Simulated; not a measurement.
**Molecular dynamics of CH$_{6}$ClGaGe (part 1 of 2)**

System: CH$_{6}$ClGaGe, SMILES [Cl][GaH][CH2][GeH3].
Method: RKS revPBE/6-31G*.

The geometry comes from this level: PBE0-D4/def2-TZVP.

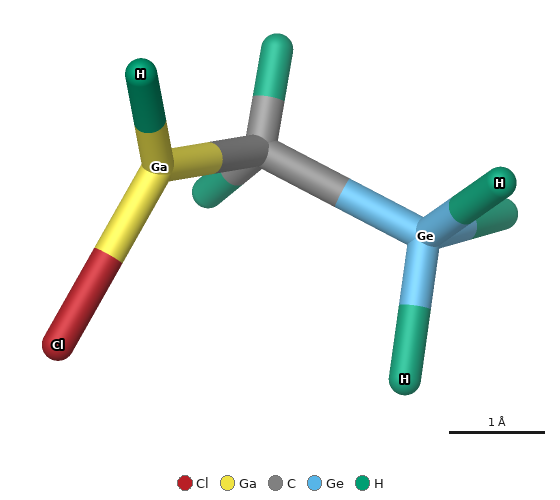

The input geometry (stick view, seen at a tilt). Sticks mark near contacts. Bond lengths as drawn: Cl–Ga 2.16 Å, C–Ga 1.95 Å, C–Ge 1.96 Å, C–H 1.09 Å, Ga–H 1.56 Å and Ge–H 1.54 Å.

## The input
```yaml
crystal:
  periodic: [false, false, false]
  atoms:
    - {symbol: Cl, position_ang: [-3.152315, 0.002010, 0.219478]}
    - {symbol: Ga, position_ang: [-1.267937, 0.265276, 1.238010]}
    - {symbol: C, position_ang: [0.205108, 0.823129, 0.094088]}
    - {symbol: Ge, position_ang: [1.010816, -0.666395, -0.896771]}
    - {symbol: H, position_ang: [-1.296403, -0.057126, 2.761985]}
    - {symbol: H, position_ang: [-0.169265, 1.540964, -0.639415]}
    - {symbol: H, position_ang: [0.986940, 1.299630, 0.689840]}
    - {symbol: H, position_ang: [-0.033644, -1.304825, -1.825485]}
    - {symbol: H, position_ang: [1.514857, -1.736397, 0.090385]}
    - {symbol: H, position_ang: [2.201843, -0.166278, -1.732114]}
basis:
  gaussian: {orbitals: "6-31G*"}
hamiltonian: {xc: {name: revPBE}}
md: {timestep: 1 fs, n_steps: 30, ensemble: nve, temperature: 1000, initial_velocities: maxwell_boltzmann, seed: 927}
```

Hardware: 4 threads of Arm Neoverse V1, 23 GiB of memory available, shared host.

Launch command:
```bash
dft run in.yaml --threads 4 --pin off --events-out ev --progress --plain --max-ram 10444MiB
```

## What the program printed
```
Functional definition: revPBE
  name "revPBE"
  cite "Zhang & Yang, Phys. Rev. Lett. 80, 890 (1998) doi:10.1103/PhysRevLett.80.890"
  cite "Perdew, Burke & Ernzerhof, Phys. Rev. Lett. 77, 3865 (1996) doi:10.1103/PhysRevLett.77.3865"
  parameter kappa = 1.245
  parameter beta = 0.06672455060314922
  exchange = pbe_x(kappa = kappa, mu = beta*pi^2/3)
  correlation = pbe_c(beta = beta)
1417 factors; their error is unknown
mean field evaluation 1: about -122520.6853 eV, gradient 6.3e1 eV
mean field evaluation 2: about -122503.6638 eV, gradient 9.9e1 eV
mean field evaluation 4: about -122528.5318 eV, gradient 6.1e0 eV
mean field evaluation 8: about -122528.6049 eV, gradient 1.4e-1 eV
mean field evaluation 16: about -122528.5692 eV, gradient 1.3e-4 eV
mean field -122528.56919385 eV, -4502.8418650269 hartree, gradient 3.7e-5 eV, S^2 0.000000; 0 other end points of the search recorded, 0 dependent functions left out
the calculation of the forces begins
reference -122528.56926083 eV, -4502.8418674883 hartree; 46, 46 occupied and 70, 70 virtual orbitals, 1417 factors
md step     0: t =     0.00 fs  T =  1000.0 K  F+E_penalty+E_count = -122528.56919385 eV  E_kin = 1.034080 eV  conserved = -122527.53511386 eV  (27 SCF iters)
these checks for a lower state are left out or cut short: starts, cluster_reference, orbital_swaps, neighbouring_geometries, increment
1417 factors; their error is unknown
mean field -122528.50297797 eV, -4502.8394316382 hartree, gradient 1.3e-5 eV, S^2 0.000000; 0 other end points of the search recorded, 0 dependent functions left out
the calculation of the forces begins
reference -122528.50304486 eV, -4502.8394340964 hartree; 46, 46 occupied and 70, 70 virtual orbitals, 1417 factors
md step     1: t =     1.00 fs  T =   938.0 K  F+E_penalty+E_count = -122528.50297797 eV  E_kin = 0.969947 eV  conserved = -122527.53303102 eV  (29 SCF iters)
[... from here on the SCF iterations and repeated set-up lines of each step are left out, up to the last step ...]
md step     2: t =     2.00 fs  T =   786.0 K  F+E_penalty+E_count = -122528.33997669 eV  E_kin = 0.812779 eV  conserved = -122527.52719757 eV  (29 SCF iters)
md step     3: t =     3.00 fs  T =   626.8 K  F+E_penalty+E_count = -122528.17002948 eV  E_kin = 0.648114 eV  conserved = -122527.52191538 eV  (28 SCF iters)
md step     4: t =     4.00 fs  T =   532.0 K  F+E_penalty+E_count = -122528.07218029 eV  E_kin = 0.550171 eV  conserved = -122527.52200933 eV  (29 SCF iters)
md step     5: t =     5.00 fs  T =   505.8 K  F+E_penalty+E_count = -122528.04841022 eV  E_kin = 0.523001 eV  conserved = -122527.52540932 eV  (29 SCF iters)
md step     6: t =     6.00 fs  T =   504.2 K  F+E_penalty+E_count = -122528.04887814 eV  E_kin = 0.521382 eV  conserved = -122527.52749574 eV  (29 SCF iters)
md step     7: t =     7.00 fs  T =   491.7 K  F+E_penalty+E_count = -122528.03615893 eV  E_kin = 0.508469 eV  conserved = -122527.52768965 eV  (29 SCF iters)
md step     8: t =     8.00 fs  T =   457.2 K  F+E_penalty+E_count = -122528.00016020 eV  E_kin = 0.472796 eV  conserved = -122527.52736460 eV  (29 SCF iters)
md step     9: t =     9.00 fs  T =   402.2 K  F+E_penalty+E_count = -122527.94272683 eV  E_kin = 0.415921 eV  conserved = -122527.52680595 eV  (29 SCF iters)
md step    10: t =    10.00 fs  T =   336.5 K  F+E_penalty+E_count = -122527.87349914 eV  E_kin = 0.348008 eV  conserved = -122527.52549095 eV  (29 SCF iters)
md step    11: t =    11.00 fs  T =   281.9 K  F+E_penalty+E_count = -122527.81523535 eV  E_kin = 0.291550 eV  conserved = -122527.52368571 eV  (29 SCF iters)
md step    12: t =    12.00 fs  T =   266.6 K  F+E_penalty+E_count = -122527.79805222 eV  E_kin = 0.275715 eV  conserved = -122527.52233685 eV  (29 SCF iters)
md step    13: t =    13.00 fs  T =   311.5 K  F+E_penalty+E_count = -122527.84431059 eV  E_kin = 0.322155 eV  conserved = -122527.52215551 eV  (29 SCF iters)
md step    14: t =    14.00 fs  T =   418.2 K  F+E_penalty+E_count = -122527.95643327 eV  E_kin = 0.432451 eV  conserved = -122527.52398179 eV  (29 SCF iters)
md step    15: t =    15.00 fs  T =   559.1 K  F+E_penalty+E_count = -122528.10598903 eV  E_kin = 0.578199 eV  conserved = -122527.52778965 eV  (29 SCF iters)
md step    16: t =    16.00 fs  T =   681.5 K  F+E_penalty+E_count = -122528.23641199 eV  E_kin = 0.704717 eV  conserved = -122527.53169515 eV  (30 SCF iters)
md step    17: t =    17.00 fs  T =   733.2 K  F+E_penalty+E_count = -122528.29136409 eV  E_kin = 0.758213 eV  conserved = -122527.53315068 eV  (29 SCF iters)
md step    18: t =    18.00 fs  T =   698.9 K  F+E_penalty+E_count = -122528.25316731 eV  E_kin = 0.722735 eV  conserved = -122527.53043214 eV  (28 SCF iters)
md step    19: t =    19.00 fs  T =   619.6 K  F+E_penalty+E_count = -122528.16582768 eV  E_kin = 0.640726 eV  conserved = -122527.52510124 eV  (30 SCF iters)
md step    20: t =    20.00 fs  T =   565.7 K  F+E_penalty+E_count = -122528.10749678 eV  E_kin = 0.584985 eV  conserved = -122527.52251197 eV  (29 SCF iters)
md step    21: t =    21.00 fs  T =   571.3 K  F+E_penalty+E_count = -122528.11540435 eV  E_kin = 0.590762 eV  conserved = -122527.52464195 eV  (29 SCF iters)
md step    22: t =    22.00 fs  T =   610.2 K  F+E_penalty+E_count = -122528.15852290 eV  E_kin = 0.630999 eV  conserved = -122527.52752434 eV  (29 SCF iters)
md step    23: t =    23.00 fs  T =   639.0 K  F+E_penalty+E_count = -122528.18949268 eV  E_kin = 0.660794 eV  conserved = -122527.52869823 eV  (29 SCF iters)
md step    24: t =    24.00 fs  T =   633.5 K  F+E_penalty+E_count = -122528.18372771 eV  E_kin = 0.655065 eV  conserved = -122527.52866227 eV  (29 SCF iters)
md step    25: t =    25.00 fs  T =   589.4 K  F+E_penalty+E_count = -122528.13757076 eV  E_kin = 0.609528 eV  conserved = -122527.52804262 eV  (30 SCF iters)
md step    26: t =    26.00 fs  T =   515.1 K  F+E_penalty+E_count = -122528.05973092 eV  E_kin = 0.532687 eV  conserved = -122527.52704376 eV  (30 SCF iters)
md step    27: t =    27.00 fs  T =   427.6 K  F+E_penalty+E_count = -122527.96771362 eV  E_kin = 0.442212 eV  conserved = -122527.52550114 eV  (29 SCF iters)
md step    28: t =    28.00 fs  T =   353.5 K  F+E_penalty+E_count = -122527.88883851 eV  E_kin = 0.365532 eV  conserved = -122527.52330660 eV  (30 SCF iters)
md step    29: t =    29.00 fs  T =   326.0 K  F+E_penalty+E_count = -122527.85869330 eV  E_kin = 0.337063 eV  conserved = -122527.52162991 eV  (29 SCF iters)
these checks for a lower state are left out or cut short: starts, cluster_reference, orbital_swaps, neighbouring_geometries, increment
1417 factors; their error is unknown
mean field -122527.90226259 eV, -4502.8173557550 hartree, gradient 1.5e-5 eV, S^2 0.000000; 0 other end points of the search recorded, 0 dependent functions left out
the calculation of the forces begins
reference -122527.90233058 eV, -4502.8173582535 hartree; 46, 46 occupied and 70, 70 virtual orbitals, 1417 factors
1417 factors; their error is unknown
mean field evaluation 256: about -122527.9361 eV, gradient 7.4e-1 eV
mean field -122527.90226259 eV, -4502.8173557550 hartree, gradient 1.4e-5 eV, S^2 0.000000; 1 other end points of the search recorded, 0 dependent functions left out
the calculation of the forces begins
reference -122527.90233058 eV, -4502.8173582535 hartree; 46, 46 occupied and 70, 70 virtual orbitals, 1417 factors
md step    30: t =    30.00 fs  T =   367.4 K  F+E_penalty+E_count = -122527.90226259 eV  E_kin = 0.379892 eV  conserved = -122527.52237026 eV  (28 SCF iters)
```

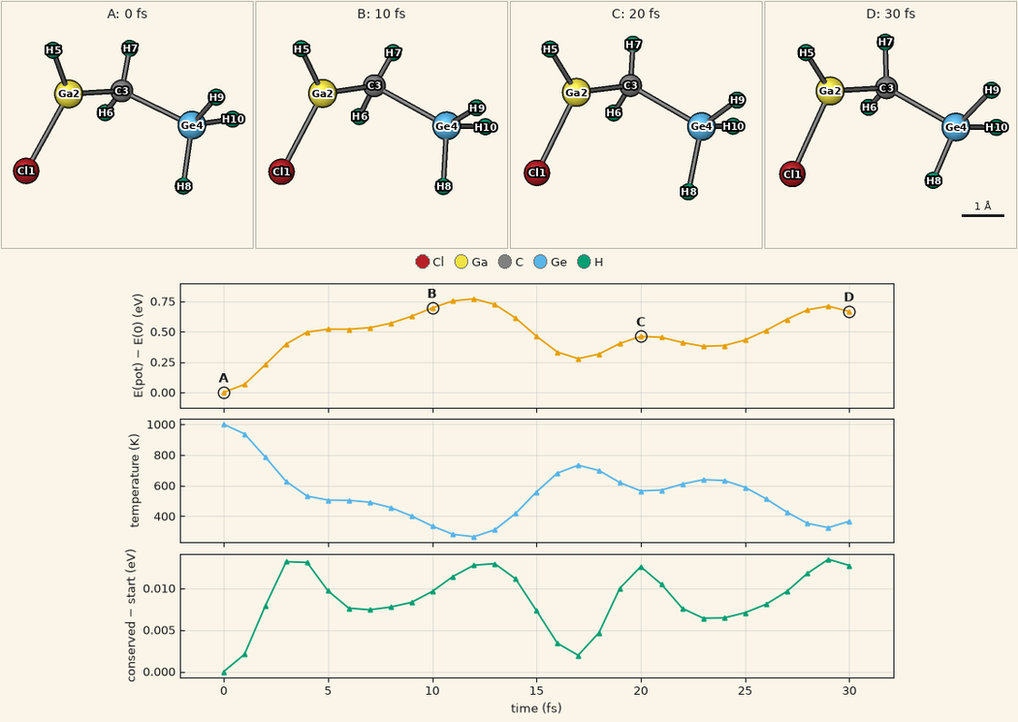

Frames of the molecular dynamics (ball-and-stick, seen at a tilt) above the curves, on which the letters mark them. The trajectory kept here has 31 frames over 30 fs. The temperature starts at 1000 K, ranges from 267 to 1000 K and averages 556 K over the second half. The potential energy ends 0.667 eV above its first value. The conserved quantity stays within 0.013 eV. After an unweighted best fit of the last frame on the first, the root-mean-square displacement is 0.24 Å, and H9 has moved furthest (0.39 Å).

```
Total energy: -122527.90233058 eV, -4502.8173582535 hartree
Atom 0 at    -3.136238    -0.048271     0.127459 Å, force     0.106708     0.010563     0.157923 eV/Å
Atom 1 at    -1.273566     0.302489     1.314230 Å, force    -0.100041     0.135822    -1.796571 eV/Å
Atom 2 at     0.282813     0.859291     0.128545 Å, force    -0.655975    -0.231916     1.334462 eV/Å
Atom 3 at     0.996681    -0.693343    -0.933522 Å, force     3.234228     2.430067     0.368720 eV/Å
Atom 4 at    -1.530809     0.063494     2.790187 Å, force     0.017584    -0.107623     0.875177 eV/Å
Atom 5 at    -0.077291     1.642562    -0.569369 Å, force     0.093052    -0.129977     0.237176 eV/Å
Atom 6 at     0.860803     1.282534     0.983706 Å, force     0.621701     0.029840    -0.871122 eV/Å
Atom 7 at    -0.217489    -1.075260    -1.616303 Å, force    -1.486078    -1.192522    -1.089302 eV/Å
Atom 8 at     1.916110    -1.582710    -0.031638 Å, force    -0.544233    -0.280887    -0.100326 eV/Å
Atom 9 at     2.169468    -0.049503    -2.009821 Å, force    -1.286945    -0.663366     0.883863 eV/Å
Dipole moment:     0.511226     0.074293     0.251941 e Å
```

## Trajectory as extended XYZ (Å, eV, eV/Å), 31 frames, from step=0 to step=30
```
10
Properties=species:S:1:pos:R:3:forces:R:3 step=0 time_fs=0.0 energy=-122528.56919 temperature=1000.0
Cl   -3.1523    0.0020    0.2195   -0.5205  -0.0662  -0.2321
Ga   -1.2679    0.2653    1.2380    0.2396   0.0153   0.2244
C     0.2051    0.8231    0.0941   -0.0263   0.0654   0.0138
Ge    1.0108   -0.6664   -0.8968    0.0242  -0.1289  -0.0389
H    -1.2964   -0.0571    2.7620   -0.0302  -0.0566   0.2467
H    -0.1693    1.5410   -0.6394   -0.1253   0.2441  -0.2528
H     0.9869    1.2996    0.6898    0.2602   0.1618   0.2263
H    -0.0336   -1.3048   -1.8255   -0.1760  -0.1244  -0.1865
H     1.5149   -1.7364    0.0904    0.1111  -0.2080   0.1691
H     2.2018   -0.1663   -1.7321    0.2432   0.0974  -0.1702
10
Properties=species:S:1:pos:R:3:forces:R:3 step=1 time_fs=1.0 energy=-122528.50298 temperature=938.0
Cl   -3.1510    0.0006    0.2171   -0.4806  -0.0650  -0.2335
Ga   -1.2687    0.2661    1.2388    0.2512  -0.0160   0.7284
C     0.2061    0.8311    0.1089    0.0309  -0.1120  -0.3961
Ge    1.0119   -0.6666   -0.8979   -1.4474  -0.6956   0.0533
H    -1.3052   -0.0457    2.7953   -0.0272   0.0031  -0.1457
H    -0.1892    1.5212   -0.6461   -0.0317   0.2174  -0.1381
H     1.0323    1.3025    0.6444    0.1293   0.2368   0.3406
H    -0.0520   -1.3542   -1.8488    0.2517   0.2458   0.2368
H     1.4952   -1.7593    0.0586    0.2207  -0.2777   0.3114
H     2.1375   -0.1721   -1.7212    1.1031   0.4633  -0.7570
10
Properties=species:S:1:pos:R:3:forces:R:3 step=2 time_fs=2.0 energy=-122528.33998 temperature=786.0
Cl   -3.1498   -0.0009    0.2148   -0.4393  -0.0627  -0.2335
Ga   -1.2694    0.2669    1.2396    0.2495  -0.0363   1.1663
C     0.2070    0.8389    0.1233    0.2418  -0.0982  -0.7404
Ge    1.0129   -0.6669   -0.8991   -2.6827  -1.2623   0.3105
H    -1.3143   -0.0342    2.8273   -0.0198   0.0461  -0.4796
H    -0.2094    1.5036   -0.6542    0.1066   0.1317   0.0497
H     1.0790    1.3076    0.6022   -0.1959   0.1964   0.3278
H    -0.0680   -1.4011   -1.8698    0.5551   0.5496   0.5431
H     1.4776   -1.7848    0.0297    0.3015  -0.2869   0.3897
H     2.0838   -0.1735   -1.7176    1.8832   0.8226  -1.3335
10
Properties=species:S:1:pos:R:3:forces:R:3 step=3 time_fs=3.0 energy=-122528.17003 temperature=626.8
Cl   -3.1488   -0.0024    0.2123   -0.3978  -0.0598  -0.2327
Ga   -1.2701    0.2677    1.2406    0.2388  -0.0436   1.5127
C     0.2082    0.8467    0.1371    0.5498  -0.0040  -1.0439
Ge    1.0135   -0.6674   -0.9002   -3.3623  -1.6730   0.4800
H    -1.3235   -0.0222    2.8546   -0.0104   0.0708  -0.7324
H    -0.2286    1.4872   -0.6618    0.2546   0.0431   0.2476
H     1.1238    1.3146    0.5632   -0.6251   0.0932   0.2770
H    -0.0787   -1.4428   -1.8856    0.7368   0.7761   0.7329
H     1.4629   -1.8131    0.0046    0.3541  -0.2202   0.3985
H     2.0481   -0.1670   -1.7267    2.2614   1.0174  -1.6398
10
Properties=species:S:1:pos:R:3:forces:R:3 step=4 time_fs=4.0 energy=-122528.07218 temperature=532.0
Cl   -3.1478   -0.0039    0.2098   -0.3568  -0.0569  -0.2317
Ga   -1.2708    0.2685    1.2418    0.2260  -0.0378   1.7587
C     0.2098    0.8544    0.1502    0.8484   0.0589  -1.3184
Ge    1.0136   -0.6681   -0.9012   -3.3259  -1.8052   0.3387
H    -1.3329   -0.0096    2.8750   -0.0010   0.0786  -0.8979
H    -0.2454    1.4712   -0.6670    0.3759  -0.0060   0.3959
H     1.1626    1.3225    0.5268   -1.0197  -0.0061   0.2619
H    -0.0823   -1.4771   -1.8944    0.8168   0.9303   0.8242
H     1.4516   -1.8435   -0.0167    0.3844  -0.0842   0.3511
H     2.0340   -0.1507   -1.7515    2.0519   0.9284  -1.4823
10
Properties=species:S:1:pos:R:3:forces:R:3 step=5 time_fs=5.0 energy=-122528.04841 temperature=505.8
Cl   -3.1470   -0.0054    0.2072   -0.3169  -0.0544  -0.2309
Ga   -1.2714    0.2693    1.2433    0.2185  -0.0185   1.9027
C     0.2121    0.8622    0.1621    1.0469   0.0219  -1.5498
Ge    1.0133   -0.6691   -0.9022   -2.7427  -1.6809  -0.0862
H    -1.3422    0.0037    2.8867    0.0065   0.0717  -0.9772
H    -0.2586    1.4552   -0.6684    0.4436   0.0040   0.4552
H     1.1916    1.3303    0.4930   -1.2696  -0.0558   0.3109
H    -0.0781   -1.5025   -1.8953    0.8130   1.0196   0.8345
H     1.4439   -1.8747   -0.0346    0.4001   0.0970   0.2721
H     2.0396   -0.1256   -1.7905    1.4006   0.5955  -0.9312
10
Properties=species:S:1:pos:R:3:forces:R:3 step=6 time_fs=6.0 energy=-122528.04888 temperature=504.2
Cl   -3.1462   -0.0070    0.2046   -0.2782  -0.0524  -0.2305
Ga   -1.2721    0.2701    1.2450    0.2231   0.0148   1.9447
C     0.2153    0.8701    0.1728    1.0906  -0.1423  -1.7149
Ge    1.0126   -0.6702   -0.9032   -1.9478  -1.4244  -0.5759
H    -1.3515    0.0178    2.8891    0.0106   0.0520  -0.9717
H    -0.2675    1.4392   -0.6654    0.4438   0.0742   0.4093
H     1.2085    1.3376    0.4621   -1.3135  -0.0338   0.4199
H    -0.0661   -1.5181   -1.8882    0.7342   1.0467   0.7736
H     1.4401   -1.9049   -0.0500    0.4065   0.2922   0.1872
H     2.0586   -0.0948   -1.8384    0.6306   0.1729  -0.2417
10
Properties=species:S:1:pos:R:3:forces:R:3 step=7 time_fs=7.0 energy=-122528.03616 temperature=491.7
Cl   -3.1455   -0.0085    0.2018   -0.2412  -0.0512  -0.2305
Ga   -1.2726    0.2709    1.2470    0.2440   0.0634   1.8831
C     0.2193    0.8778    0.1821    0.9508  -0.4350  -1.8024
Ge    1.0117   -0.6716   -0.9043   -1.1750  -1.1321  -0.9353
H    -1.3607    0.0323    2.8822    0.0100   0.0208  -0.8803
H    -0.2722    1.4239   -0.6586    0.3756   0.1923   0.2639
H     1.2128    1.3446    0.4352   -1.1263   0.0684   0.5725
H    -0.0471   -1.5238   -1.8737    0.5792   1.0072   0.6418
H     1.4402   -1.9324   -0.0635    0.4074   0.4740   0.1152
H     2.0836   -0.0623   -1.8886   -0.0245  -0.2078   0.3719
10
Properties=species:S:1:pos:R:3:forces:R:3 step=8 time_fs=8.0 energy=-122528.00016 temperature=457.2
Cl   -3.1449   -0.0101    0.1991   -0.2062  -0.0508  -0.2308
Ga   -1.2732    0.2717    1.2493    0.2822   0.1279   1.7153
C     0.2241    0.8851    0.1900    0.6238  -0.8357  -1.8217
Ge    1.0106   -0.6731   -0.9055   -0.4902  -0.8225  -1.0817
H    -1.3698    0.0471    2.8669    0.0031  -0.0210  -0.6998
H    -0.2733    1.4105   -0.6492    0.2537   0.3346   0.0486
H     1.2063    1.3522    0.4138   -0.7195   0.2478   0.7474
H    -0.0226   -1.5197   -1.8531    0.3386   0.8898   0.4323
H     1.4442   -1.9553   -0.0759    0.4051   0.6229   0.0656
H     2.1084   -0.0319   -1.9352   -0.4905  -0.4930   0.8249
```

Cost: the run behind this (10 atoms in its input) took 44 s of wall time on 4 threads of Arm Neoverse V1. The machine was shared with other jobs. The program was a development build.
